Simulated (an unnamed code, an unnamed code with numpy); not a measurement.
# CaS (Oldhamite): band edges against volume, part 3 of 3

Wanted: the band edges of CaS (Oldhamite) over a range of volumes.

unnamed code; DFT PBE, scalar-relativistic, plane waves, PAW.

So far, gap on the ground-state mesh (eV): step 2 (run at the given cell) 2.35; step 5 (smearing width 0.01 eV, V/V0 1.06) 2.47; step 8 (smearing width 0.01 eV, V/V0 1.03) 2.42; step 11 (smearing width 0.01 eV, V/V0 0.97) 2.28; step 14 (smearing width 0.01 eV, V/V0 0.94) 2.20.

The database entry behind the starting cell differs from later determinations by our own check (0.1 to 0.3 % short, probably kX units), so it need not match the best structure at ambient conditions.

## Step 17: Curvature at the band edges, V/V0 0.9

Contents of input.yaml:

```yaml
crystal:
  lattice:
    - [0.0, 2.7448863204, 2.7448863204]
    - [2.7448863204, 0.0, 2.7448863204]
    - [2.7448863204, 2.7448863204, 0.0]
  atoms:
    - { symbol: Ca, position: [0.0, 0.0, 0.0] }
    - { symbol: S, position: [0.5, 0.5, 0.5] }
kpoints:
  mp_grid: { grid: [8, 8, 8] }
hamiltonian:
  xc: pbe
scf:
  occupations: { method: gaussian, width: 0.01 }
  n_extra_bands: 8
output:
  eigenvalues: true
  eigenstates:
    kpoints:
      - [0.0, -0.5, -0.5]
      - [0.0, -0.496505102, -0.496505102]
      - [0.003494898, -0.5, -0.496505102]
      - [0.003494898, -0.496505102, -0.5]
      - [0.002471266, -0.497528734, -0.495057468]
      - [-0.002471266, -0.497528734, -0.5]
      - [0.002471266, -0.495057468, -0.497528734]
      - [-0.002471266, -0.5, -0.497528734]
      [... 98 more points cut here ...]
checkpoint:
  read: start.run
  write: ck
  compress: false
  write_wavefunctions: false
  write_every: 100000
```

Launch:

```bash
$ dft run input.yaml --threads 4 --pin off --max-ram 8192MiB --backend cpu --events-out ev --progress --plain --runs-dir out
```

Numbers of over 12 decimals in the logs are rounded to 6 here.

What it wrote:

```text
[...]
Crystal: 2 atoms, lattice volume = 41.362 Å³
Basis set: ecut = 420 eV, 869 PW (Γ)
Bands: 16, of which v1, the nominal top of the filled ones, is band 8 counted from 1 (7 counted from 0)
Symmetry: 48 space group operations
[...]
k-points: 29 of 512
[...]
--- Band table (eV; the first three rows and the last of 29) ---
  k-point 0: bands = [... 4 lower, -4.5266, 7.1808, 7.1808, 7.1808, 11.2928, 11.2928, 11.2928, 11.9812, ... 4 higher]
  k-point 1: bands = [... 4 lower, -4.3852, 6.4509, 6.8984, 6.8984, 11.3625, 11.5567, 11.5567, 12.4737, ... 4 higher]
  k-point 2: bands = [... 4 lower, -4.0257, 5.1449, 6.3608, 6.3608, 11.5356, 12.2254, 12.2254, 13.6799, ... 4 higher]
  k-point 28: bands = [... 4 lower, -3.6073, 5.1930, 5.1930, 5.3974, 12.1010, 12.1010, 13.5042, 14.0739, ... 4 higher]
[key lines of the parts left out:]
SCF converged after 3 iterations
Free energy (F): -2723.134588 eV
Fermi energy:    8.216617 eV
```

Run time: 0.8 s. Hardware: 4 threads of Arm Neoverse V2, shared host; peak memory 0.27 GiB; 2.7 s of CPU time.

Principal masses from central differences at 0.008 and 0.03 1/Å; none where several bands meet, where no mass tensor could be fitted or where the gap at the point is too small for a parabola. Band extrema:

| band | point | k1 | k2 | k3 | valleys in the zone | degeneracy | E - E_VBM (eV) | direct gap there (eV) | m1 (m_e) | m2 (m_e) | m3 (m_e) | DOS mass of one valley (m_e) | conductivity mass (m_e) | non-parabolicity (1/eV) |
| --- | --- | --- | --- | --- | --- | --- | --- | --- | --- | --- | --- | --- | --- | --- |
| conduction | X | 0 | -0.5 | -0.5 | 3 | 1 | 2.072 | 2.953 | 0.277 | 0.277 | 1.38 | 0.473 | 0.378 | - |
| valence | Γ | 0 | 0 | 0 | 1 | 3 | 0 | 4.112 | - | - | - | - | - | - |

At V/V0 = 0.9 the gap is 2.07 eV, from Γ to X, against 2.20 eV (Γ to X) at 0.94.

## Step 18: Another volume, V/V0 0.85

The next volume of the series.

The cell differs from the one that the last finished run ended in (a 3.882 → 3.809 Å, b 3.882 → 3.809 Å, c 3.882 → 3.809 Å).

Contents of input.yaml:

```yaml
crystal:
  lattice:
    - [0.0, 2.6930835983, 2.6930835983]
    - [2.6930835983, 0.0, 2.6930835983]
    - [2.6930835983, 2.6930835983, 0.0]
  atoms:
    - { symbol: Ca, position: [0.0, 0.0, 0.0] }
    - { symbol: S, position: [0.5, 0.5, 0.5] }
kpoints:
  mp_grid: { grid: [8, 8, 8] }
hamiltonian:
  xc: pbe
scf:
  occupations: { method: gaussian, width: 0.02 }
output:
  forces: true
  stress: true
  eigenvalues: true
```

What it wrote:

```text
[...]
Crystal: 2 atoms, lattice volume = 39.064 Å³
Basis set: ecut = 420 eV, 749 PW (Γ), exchange–correlation on 54×54×54 points (8 copies of the dense FFT grid, shifted against one another)
Bands: 12, of which v1, the nominal top of the filled ones, is band 8 counted from 1 (7 counted from 0)
Symmetry: 48 space group operations
[...]
k-points: 29 of 512
[...]
--- Band table (eV; the first three rows and the last of 29) ---
  k-point 0: bands = [... 4 lower, -4.0581, 7.8713, 7.8713, 7.8713, 11.9239, 11.9239, 11.9239, 12.6683]
  k-point 1: bands = [... 4 lower, -3.8948, 7.1000, 7.5519, 7.5519, 12.0239, 12.2081, 12.2081, 13.2129]
  k-point 2: bands = [... 4 lower, -3.4798, 5.7135, 6.9564, 6.9564, 12.2352, 12.9271, 12.9271, 14.5315]
  k-point 28: bands = [... 4 lower, -3.0342, 5.7731, 5.7731, 5.9499, 12.8196, 12.8196, 14.3569, 15.0049]
[key lines of the parts left out:]
SCF converged after 6 iterations
Free energy (F): -2722.971008 eV
Fermi energy:    8.813038 eV
P = ⅓ Tr σ = 14.4059 GPa (144.059 kbar)
```

Wall time 0.33 s (4 threads); peak memory 0.28 GiB; 0.92 s of CPU time.

The run ends at a pressure of 14.41 GPa.

## Step 19: Bands over the whole zone, band mesh 16×16×16, V/V0 0.85

input.yaml, the sections that differ from step 18:

```yaml
kpoints:
  mp_grid: { grid: [8, 8, 8] }
  band_path:
    path:
      - [[0.0, 0.0, 0.0], [0.5, 0.0, 0.5], [0.625, 0.25, 0.625]]
      - [[0.375, 0.375, 0.75], [0.0, 0.0, 0.0], [0.5, 0.5, 0.5], [0.5, 0.25, 0.75], [0.5, 0.0, 0.5]]
    npoints: 8
scf:
  occupations: { method: gaussian, width: 0.01 }
  n_extra_bands: 8
output:
  eigenvalues: true
  boltztrap: { nscf_kmesh: [16, 16, 16] }
checkpoint:
  read: start.run
  write: ck
  compress: false
  write_wavefunctions: false
  write_every: 100000
# crystal, hamiltonian: as in step 18
```

What it wrote:

```text
[...]
Crystal: 2 atoms, lattice volume = 39.064 Å³
Basis set: ecut = 420 eV, 749 PW (Γ)
Bands: 16, of which v1, the nominal top of the filled ones, is band 8 counted from 1 (7 counted from 0)
Symmetry: 48 space group operations
[...]
k-points: 29 of 512
[...]
--- Band table (eV; the first three rows and the last of 29) ---
  k-point 0: bands = [... 4 lower, -4.0581, 7.8713, 7.8713, 7.8713, 11.9239, 11.9239, 11.9239, 12.6683, ... 4 higher]
  k-point 1: bands = [... 4 lower, -3.8948, 7.1000, 7.5519, 7.5519, 12.0240, 12.2081, 12.2081, 13.2129, ... 4 higher]
  k-point 2: bands = [... 4 lower, -3.4798, 5.7135, 6.9564, 6.9564, 12.2352, 12.9271, 12.9271, 14.5315, ... 4 higher]
  k-point 28: bands = [... 4 lower, -3.0342, 5.7731, 5.7731, 5.9499, 12.8196, 12.8196, 14.3569, 15.0049, ... 4 higher]
[key lines of the parts left out:]
SCF converged after 3 iterations
Free energy (F): -2722.971019 eV
Fermi energy:    8.813034 eV
```

Wall time 1 s (4 threads); peak memory 0.28 GiB; 3.3 s of CPU time.

Electronic bands along the path, in eV, zero at the Fermi level of the run; v1 is the highest filled band, c1 the lowest empty one:

| point | v3 | v2 | v1 | c1 | c2 | c3 | c4 |
| --- | --- | --- | --- | --- | --- | --- | --- |
| Γ | -0.94 | -0.94 | -0.94 | 3.11 | 3.11 | 3.11 | 3.85 |
| X | -3.55 | -1.86 | -1.86 | 0.94 | 4.91 | 5.91 | 6.49 |
| U | -3.31 | -3.20 | -2.21 | 2.60 | 5.90 | 6.01 | 6.13 |
| jump to K | -3.31 | -3.20 | -2.21 | 2.60 | 5.90 | 6.01 | 6.13 |
| Γ | -0.94 | -0.94 | -0.94 | 3.11 | 3.11 | 3.11 | 3.85 |
| L | -4.66 | -2.48 | -2.48 | 4.57 | 5.68 | 5.75 | 5.75 |
| W | -3.04 | -3.04 | -2.86 | 4.01 | 4.01 | 5.54 | 6.19 |
| X | -3.55 | -1.86 | -1.86 | 0.94 | 4.91 | 5.91 | 6.49 |

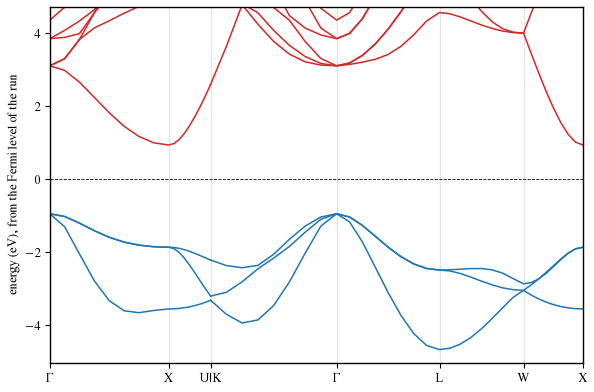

Electronic bands along the path; lines of filled and empty bands in two colours.

On this path the gap is indirect, 1.88 eV, with the valence top at Γ and the conduction bottom at X. The least direct gap is 2.80 eV.

## Step 20: Curvature at the band edges, V/V0 0.85

input.yaml, the sections that differ from step 19:

```yaml
kpoints:
  mp_grid: { grid: [8, 8, 8] }
output:
  eigenvalues: true
  eigenstates:
    kpoints:
      - [0.0, -0.5, -0.5]
      - [0.0, -0.496571059, -0.496571059]
      - [0.003428941, -0.5, -0.496571059]
      - [0.003428941, -0.496571059, -0.5]
      - [0.002424627, -0.497575373, -0.495150746]
      - [-0.002424627, -0.497575373, -0.5]
      - [0.002424627, -0.495150746, -0.497575373]
      - [-0.002424627, -0.5, -0.497575373]
      [... 98 more points cut here ...]
# crystal, hamiltonian, scf, checkpoint: as in step 19
```

What it wrote:

```text
[...]
Crystal: 2 atoms, lattice volume = 39.064 Å³
Basis set: ecut = 420 eV, 749 PW (Γ)
Bands: 16, of which v1, the nominal top of the filled ones, is band 8 counted from 1 (7 counted from 0)
Symmetry: 48 space group operations
[...]
k-points: 29 of 512
[...]
--- Band table (eV; the first three rows and the last of 29) ---
  k-point 0: bands = [... 4 lower, -4.0581, 7.8713, 7.8713, 7.8713, 11.9239, 11.9239, 11.9239, 12.6683, ... 4 higher]
  k-point 1: bands = [... 4 lower, -3.8948, 7.1000, 7.5519, 7.5519, 12.0240, 12.2081, 12.2081, 13.2129, ... 4 higher]
  k-point 2: bands = [... 4 lower, -3.4798, 5.7135, 6.9564, 6.9564, 12.2352, 12.9271, 12.9271, 14.5315, ... 4 higher]
  k-point 28: bands = [... 4 lower, -3.0342, 5.7731, 5.7731, 5.9499, 12.8196, 12.8196, 14.3569, 15.0049, ... 4 higher]
[key lines of the parts left out:]
SCF converged after 3 iterations
Free energy (F): -2722.971019 eV
Fermi energy:    8.813034 eV
```

Elapsed: 0.79 s, on 4 threads; peak memory 0.27 GiB; 2.6 s of CPU time.

At V/V0 = 0.85 the gap is 1.88 eV, from Γ to X, against 2.07 eV (Γ to X) at 0.9.

## Step 21: The series

This step: DFT PBE, scalar-relativistic, plane waves, PAW (unnamed code with numpy post-processing).

Series, by row:

| V/V0 | pressure (GPa) | gap (eV) | VBM | CBM | electron conductivity mass (m_e) | hole conductivity mass (m_e) |
| --- | --- | --- | --- | --- | --- | --- |
| 1.06 | -2.32 | 2.471 | Γ | X | 0.443 | 0.946 |
| 1.03 | -0.88 | 2.415 | Γ | X | 0.432 | 0.906 |
| 0.97 | 2.75 | 2.279 | Γ | X | 0.408 | 0.83 |
| 0.94 | 5.02 | 2.197 | Γ | X | 0.395 | 0.791 |
| 0.9 | 8.66 | 2.072 | Γ | X | 0.378 | 0.739 |
| 0.85 | 14.41 | 1.883 | Γ | X | 0.35 | 0.675 |

The gap by pressure:

| pressure (GPa) | gap (eV) |
| --- | --- |
| -2.32 | 2.47 |
| -0.88 | 2.42 |
| 2.75 | 2.28 |
| 5.02 | 2.20 |
| 8.66 | 2.07 |
| 14.41 | 1.88 |

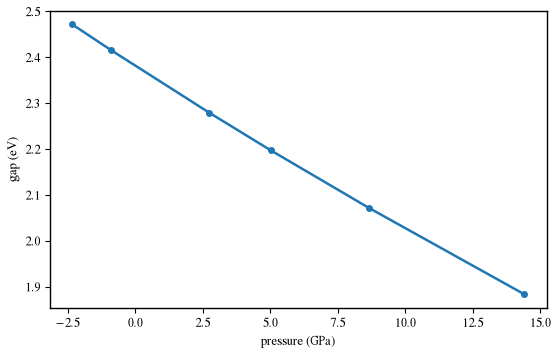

Gap, plotted against pressure.

## Step 22: Summary of results

| Item | Value |
| --- | --- |
| V/V0, first and last | 1.06 and 0.85 |
| pressure (GPa), first and last | -2.32 and 14.41 |
| gap (eV), first and last | 2.471 and 1.883 |
| electron conductivity mass (m_e), first and last | 0.443 and 0.35 |
| hole conductivity mass (m_e), first and last | 0.946 and 0.675 |

What this shows: A parabola through the 4 points from -2.3 to 5.0 GPa with the conduction minimum at X gives a gap of 2.38 eV and a slope of -38 meV/GPa at zero pressure. The gap narrows with pressure over the whole range. A real crystal may change phase within this range. Semilocal functionals usually give gaps that are too small, and light masses that are too light along with them. Without spin–orbit coupling the valence top is threefold; the coupling would split off one band and change the heavy-hole masses.

[Launcher and loader lines and one remark on files are left out of these logs.]

[Logs are printed without paths, hosts, clocks, repeated set-up lines and the standing remarks that a program may print on its own settings, such as how far it seeks lower states.]

[Hosts, paths, dates, database ids (printed as entryN), source tags and the programs' standing remarks are cut or masked in the printed files.]
